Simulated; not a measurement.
## Single-point calculation of MoS2

The run: single-point calculation of MoS2 (P6₃/mmc, 6 atoms in the cell). Method and program: DFT, PBEsol, all-electron LAPW, scalar-relativistic; levels at fixed fractional wave vectors of a strained or displaced cell, no spin polarisation.

The structure derives from an entry of the Crystallography Open Database. It belongs to a series of runs on one base structure; here: film at in-plane strain -0.02. Figures and captions count atoms from 1; the log counts them from 0 in places.

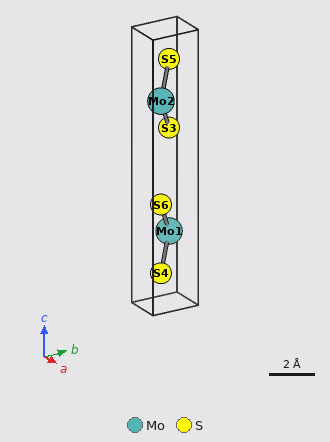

Figure 1. The structure (ball-and-stick view of the cell of the calculation, seen slightly off an axis; atoms are numbered from 1 in the order of the input).

The input
```yaml
crystal:
  lattice:
    - [3.07863014841, 0.0, 0.0]
    - [-1.53931507421, 2.66617191738, 0.0]
    - [0.0, 0.0, 12.68629025301]
  atoms:
    - { symbol: Mo, position: [0.333333333333, 0.666666666667, 0.25] }
    - { symbol: Mo, position: [0.666666666667, 0.333333333333, 0.75] }
    - { symbol: S, position: [0.333333333333, 0.666666666667, 0.625325298565] }
    - { symbol: S, position: [0.666666666667, 0.333333333333, 0.125325298565] }
    - { symbol: S, position: [0.333333333333, 0.666666666667, 0.874674701435] }
    - { symbol: S, position: [0.666666666667, 0.333333333333, 0.374674701435] }
kpoints:
  mp_grid: { grid: [6, 6, 2] }
scf:
  occupations: { method: fixed }
  convergence: { dr2_threshold: 1.0e-10 }
hamiltonian:
  xc: pbesol
  pseudopotentials: { kind: all_electron, lapw: { basis_error: 0.0005 } }
output:
  forces: true
  stress: true
  eigenstates:
    kpoints:
      - [0.0, 0.0, 0.0]
      - [-0.354893725, 0.177446861, 3.0e-09]
      - [-0.177446865, -0.177446861, 3.0e-09]
      - [-0.177446865, 0.354893725, 3.0e-09]
      - [-0.666666667, 0.333333333, 0.0]
      - [0.0, 0.0, -0.5]
      - [-0.5, 0.0, 0.0]
      - [-0.5, 0.5, 0.0]
      - [0.0, -0.5, 0.0]
      - [-0.5, 0.0, -0.5]
      - [-0.5, 0.5, -0.5]
      - [0.0, -0.5, -0.5]
  eigenvalues: true
```

Launched with:
```bash
dft run input.yaml --threads 1 --pin off --max-ram 3072MiB --backend cpu --events-out ev --progress --plain --runs-dir out
```

Log
```
LAPW: plane waves up to 8.731 Å⁻¹, error target 5.0e-4 eV per atom; small_component_spin mean_spin; S in spheres of 1.063 Å, 14 of its electrons in bands, Dirac shells []; Mo in spheres of 1.317 Å, 30 of its electrons in bands, Dirac shells [] (how accurate: hamiltonian.pseudopotentials.lapw.basis_error, Limitations)
Engine: dft, x86_64-unknown-linux-gnu
Pseudopotentials: kind: all_electron
Pseudopotential: Mo, LAPW, valence charge 30, lapw/all_electron/scalar/gaussian/Mo, Koelling and Harmon's equation, gaussian nucleus
Pseudopotential: S, LAPW, valence charge 14, lapw/all_electron/scalar/gaussian/S, Koelling and Harmon's equation, gaussian nucleus
Functional definition: PBEsol
  exchange = pbesol_x
  correlation = pbesol_c
davidson cushion auto → on  (no smearing: the cushion is to keep the highest requested band from converging to the state above it; pin scf.eigensolver.cushion to override)
Crystal: 6 atoms, lattice volume = 104.131 Å³
Basis set: ecut = 290.4186006810747 eV, 1205 PW (Γ), exchange–correlation at level 2
Bands: 70, of which v1, the nominal top of the filled ones, is band 58 counted from 1 (57 counted from 0)
Symmetry: 24 space group operations
Space group: P63/mmc (ITA 194), of the structure as read, at distance tolerance 4.7e-5 Å
k-points: 14 of 72
Non-local potential: Mo, projectors of the file, none
Non-local potential: S, projectors of the file, none
Initial density: superposition of atomic densities (chi_scale 0.1, normalization cell, long waves kept (reshape's long-wave potential 0.20 eV rms))
Initial wavefunctions: plane waves of lowest kinetic energy (no species holds an atomic orbital)
Functional: x = pbesol(κ = 0.804, μ = 0.12345679012345678), c = pbesol(β = 0.046)
iter 1 solved again at ethr=4.25e-3 eV; its pass at ethr=1.00e-1 eV (dr2=4.93e0 eV) is discarded
SCF iter   1: F=—  HF=-263629.000419 eV  |F-HF|=—  |Δ(HF+E_count)|=         —  Δρ=6.21e-2  dr2=4.93e0  ethr=4.25e-3  ⟨swp⟩=2.0  Hψ=6528  notcnv=0
preconditioner: auto → Resta (q_TF=auto, 2.778 Å⁻¹)  ε∞=5.3  [insulator: Δε(μ)=0.961 eV  Ē_g=10.543 eV  n_scr=40 (ndim 8)  ℏωp=21.8 eV  f_vac=0.113  ε∞_Penn≈5.3]
SCF iter   2: F=—  HF=-263627.586391 eV  |F-HF|=—  |Δ(HF+E_count)|=    1.41e0  Δρ=3.59e-2  dr2=5.88e0  ethr=4.25e-3  ⟨swp⟩=3.0  Hψ=2973  notcnv=0
SCF iter   3: F=—  HF=-263626.618200 eV  |F-HF|=—  |Δ(HF+E_count)|=   9.68e-1  Δρ=1.83e-2  dr2=5.49e-1  ethr=4.25e-3  ⟨swp⟩=2.2  Hψ=2619  notcnv=0
iter 4 solved again at ethr=2.58e-5 eV; its pass at ethr=4.73e-4 eV (dr2=2.99e-2 eV) is discarded
SCF iter   4: F=—  HF=-263626.451569 eV  |F-HF|=—  |Δ(HF+E_count)|=         —  Δρ=3.04e-3  dr2=2.98e-2  ethr=2.58e-5  ⟨swp⟩=2.0  Hψ=5205  notcnv=0
the basis was enlarged: its passes take 4.9 MiB over the memory plan, 1 of 1 planned eigensolver slots
SCF iter   5: F=—  HF=-263626.450215 eV  |F-HF|=—  |Δ(HF+E_count)|=   1.35e-3  Δρ=2.48e-3  dr2=1.51e-2  ethr=2.57e-5  ⟨swp⟩=3.0  Hψ=3023  notcnv=0
SCF iter   6: F=—  HF=-263626.447509 eV  |F-HF|=—  |Δ(HF+E_count)|=   2.71e-3  Δρ=6.86e-4  dr2=8.69e-4  ethr=1.30e-5  ⟨swp⟩=2.4  Hψ=2921  notcnv=0
SCF iter   7: F=—  HF=-263626.447508 eV  |F-HF|=—  |Δ(HF+E_count)|=   4.10e-7  Δρ=1.38e-4  dr2=7.29e-5  ethr=7.49e-7  ⟨swp⟩=3.0  Hψ=2986  notcnv=0
SCF iter   8: F=—  HF=-263626.447533 eV  |F-HF|=—  |Δ(HF+E_count)|=   2.52e-5  Δρ=6.88e-5  dr2=1.54e-5  ethr=6.28e-8  ⟨swp⟩=3.1  Hψ=3069  notcnv=0
SCF iter   9: F=—  HF=-263626.447537 eV  |F-HF|=—  |Δ(HF+E_count)|=   3.29e-6  Δρ=1.38e-5  dr2=3.18e-7  ethr=1.33e-8  ⟨swp⟩=3.2  Hψ=3139  notcnv=0
SCF iter  10: F=—  HF=-263626.447537 eV  |F-HF|=—  |Δ(HF+E_count)|=   1.25e-7  Δρ=3.06e-6  dr2=1.47e-8  ethr=2.74e-10  ⟨swp⟩=3.9  Hψ=3194  notcnv=0
SCF iter  11: F=—  HF=-263626.447537 eV  |F-HF|=—  |Δ(HF+E_count)|=   2.12e-8  Δρ=9.42e-7  dr2=9.93e-10  ethr=1.90e-11 (applied; sched 1.27e-11)  ⟨swp⟩=3.9  Hψ=3234  notcnv=0
SCF iter  12: F=—  HF=-263626.447537 eV  |F-HF|=—  |Δ(HF+E_count)|=   1.28e-9  Δρ=3.10e-7  dr2=2.54e-10  ethr=1.72e-11 (applied; sched 1.00e-12)  ⟨swp⟩=3.0  Hψ=2969  notcnv=0
SCF iter  13: F=-263626.447537 eV  HF=-263626.447537 eV  |F-HF|=5.82e-11  |Δ(HF+E_count)|=  2.33e-10  Δρ=7.33e-8  dr2=8.89e-12  ethr=1.68e-11 (applied; sched 1.00e-12)  ⟨swp⟩=2.0  Hψ=2912  notcnv=0
SCF 1 converged in 13 iterations: F = -263626.447537 eV  dr2 = 8.89e-12
```

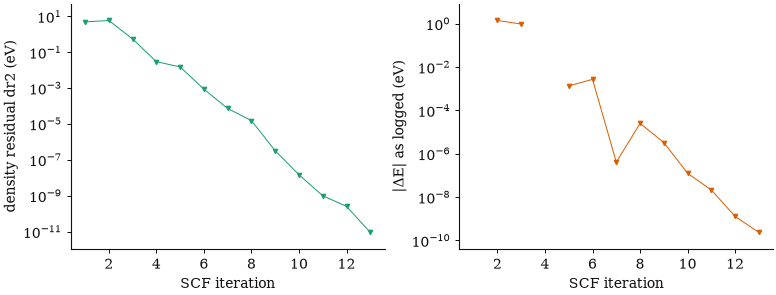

Figure 2. Convergence of the self-consistent field: density residual dr2 and size of the energy change against the SCF iteration. The residual falls almost steadily, with no more than small rises.

```
NSCF: frozen V_eff on 12 k-points
SCF converged after 13 iterations
Free energy (F): -263626.447537 eV
Harris-Foulkes:  -263626.447537 eV  (|F-HF|=5.82e-11)
Internal energy: -263626.447537 eV  (E = F + TS)
E sigma→0 (E₀):  -263626.447537 eV
Fermi energy:    12.302647 eV
--- Per-component energies (eV) ---
  E_band       = -13547.521595
  E_kinetic    = 271790.632213
  E_xc         = -9348.679520
  E_electrostatic = -526068.400229  (all electrons and nuclei)
  E_smearing   = -0.000000  (= −TS)
  E_closure    = 0.000000  (closes the sum)
  E_atoms      = -263579.759470  (free atoms, spherical and without spin; not in F)
  Σ components = -263626.447537   (vs F -263626.447537, Δ=0.00e0)
  Basis errors (estimates in eV, not in F): energy 2.5e-4 per atom: plane waves 2.2e-4 (1.3e-4 summed), levels above the bands 0.0e0, relativity 1.1e-8, radial functions 2.1e-5, core shells 4.7e-7; eigenvalues (radial functions only) 5.1e-7; not estimated: angular momenta, meshes, grids; target (lapw.basis_error) 5.0e-4; muffin-tin radii S 1.063 Å, Mo 1.317 Å
--- Forces (eV/Å), atoms counted from 1 ---
  atom   1  Mo    -0.00000000     0.00000000    -0.00000000
  atom   2  Mo     0.00000000    -0.00000000     0.00000000
  atom   3  S     -0.00000000    -0.00000000     0.00089429
  atom   4  S      0.00000000    -0.00000000     0.00089429
  atom   5  S     -0.00000000    -0.00000000    -0.00089429
  atom   6  S      0.00000000    -0.00000000    -0.00089429
  max |Σ_I F_I| component: 9.25e-18 eV/Å
--- Stress (GPa, compression-positive) ---
        5.948269      -0.000000       0.000000
       -0.000000       5.948269      -0.000000
        0.000000      -0.000000      -0.015347
  P = ⅓ Tr σ = 3.9604 GPa (39.604 kbar)
--- Band table (eV; the first three rows and the last of 14) ---
  k-point 0: bands = ["-363.2882", "-363.2882", "-363.2625", "-363.2625", "-363.2625", "-363.2625", "-205.4475", "-205.4475", "-205.4475", "-205.4475", "-205.4381", "-205.4381", "-205.4218", "-205.4218", "-205.4218", "-205.4218", "-192.9129", "-192.9129", "-192.9129", "-192.9129", "-137.9851", "-137.9851", "-137.9851", "-137.9851", "-137.9851", "-137.9851", "-137.9851", "-137.9851", "-137.9367", "-137.9367", "-137.9367", "-137.9367", "-48.7203", "-48.7203", "-22.9713", "-22.9712", "-22.6155", "-22.6155", "-22.6155", "-22.6155", "-2.6059", "-2.3952", "-1.3531", "-1.0027", "5.5237", "6.3778", "8.8867", "9.4358", "9.4358", "9.4429", "9.4429", "10.6194", "10.6194", "10.6478", "10.6478", "10.9595", "11.0910", "12.3026", "14.9648", "14.9648", "14.9857", "14.9857", "15.1316", "15.1316", "15.2522", "15.2522", "18.5461", "18.6381", "20.6565", "21.0388"]
  k-point 1: bands = ["-363.2882", "-363.2882", "-363.2625", "-363.2625", "-363.2625", "-363.2625", "-205.4475", "-205.4475", "-205.4475", "-205.4475", "-205.4381", "-205.4381", "-205.4218", "-205.4218", "-205.4218", "-205.4218", "-192.9129", "-192.9129", "-192.9129", "-192.9129", "-137.9851", "-137.9851", "-137.9851", "-137.9851", "-137.9851", "-137.9851", "-137.9851", "-137.9851", "-137.9367", "-137.9367", "-137.9367", "-137.9367", "-48.7203", "-48.7203", "-22.9712", "-22.9712", "-22.6155", "-22.6155", "-22.6155", "-22.6155", "-2.5129", "-2.5129", "-1.1674", "-1.1674", "5.8931", "5.8931", "9.4393", "9.4393", "9.4393", "9.4393", "9.6962", "9.6962", "10.6336", "10.6336", "10.6336", "10.6336", "11.9840", "11.9840", "14.9704", "14.9704", "14.9704", "14.9704", "15.1965", "15.1965", "15.1965", "15.1965", "18.5961", "18.5961", "20.8958", "20.8958"]
  k-point 2: bands = ["-363.2882", "-363.2882", "-363.2625", "-363.2625", "-363.2625", "-363.2625", "-205.4475", "-205.4475", "-205.4475", "-205.4475", "-205.4381", "-205.4381", "-205.4218", "-205.4218", "-205.4218", "-205.4218", "-192.9129", "-192.9129", "-192.9129", "-192.9129", "-137.9851", "-137.9851", "-137.9851", "-137.9851", "-137.9851", "-137.9851", "-137.9851", "-137.9851", "-137.9367", "-137.9367", "-137.9367", "-137.9367", "-48.7057", "-48.7057", "-22.9442", "-22.9441", "-22.7503", "-22.7503", "-22.6459", "-22.6459", "-2.1467", "-1.9406", "-1.1325", "-0.8234", "6.0112", "6.8343", "8.2756", "8.5631", "8.6155", "9.1754", "9.8960", "9.9180", "9.9913", "10.0302", "10.5473", "11.1358", "11.2910", "11.7039", "14.0921", "14.6106", "14.6592", "14.6759", "14.8389", "14.9256", "15.5429", "15.6536", "19.9702", "20.2936", "21.0962", "21.2831"]
  k-point 13: bands = ["-363.2882", "-363.2882", "-363.2625", "-363.2625", "-363.2625", "-363.2625", "-205.4475", "-205.4475", "-205.4475", "-205.4475", "-205.4381", "-205.4381", "-205.4218", "-205.4218", "-205.4218", "-205.4218", "-192.9129", "-192.9129", "-192.9129", "-192.9129", "-137.9851", "-137.9851", "-137.9851", "-137.9851", "-137.9851", "-137.9851", "-137.9851", "-137.9851", "-137.9367", "-137.9367", "-137.9367", "-137.9367", "-48.6543", "-48.6543", "-23.0083", "-23.0083", "-22.9524", "-22.9524", "-22.8484", "-22.8484", "-0.0189", "-0.0189", "0.0835", "0.0835", "6.1395", "6.1395", "6.9919", "6.9919", "7.5844", "7.5844", "8.1873", "8.1873", "8.9435", "8.9435", "9.5495", "9.5495", "11.9303", "11.9303", "14.0092", "14.0092", "14.7604", "14.7604", "15.6933", "15.6933", "17.2034", "17.2034", "19.3961", "19.3961", "19.7091", "19.7091"]
```

Summary

```tsv
quantity	value
outcome	converged
space group (tolerance 0.01 Å)	P6₃/mmc (194)
electrons in bands (core shells apart)	116
free energy	−263626.4475 eV
Fermi energy	12.303 eV
gap on the k-point mesh	1.08 eV
pressure	3.96 GPa
largest force (length of the vector)	0.001 eV/Å
hardware	1 thread of Intel Xeon (Sapphire Rapids), 64 GiB of memory available, shared host
wall time	38 s
peak memory	0.52 GiB
```
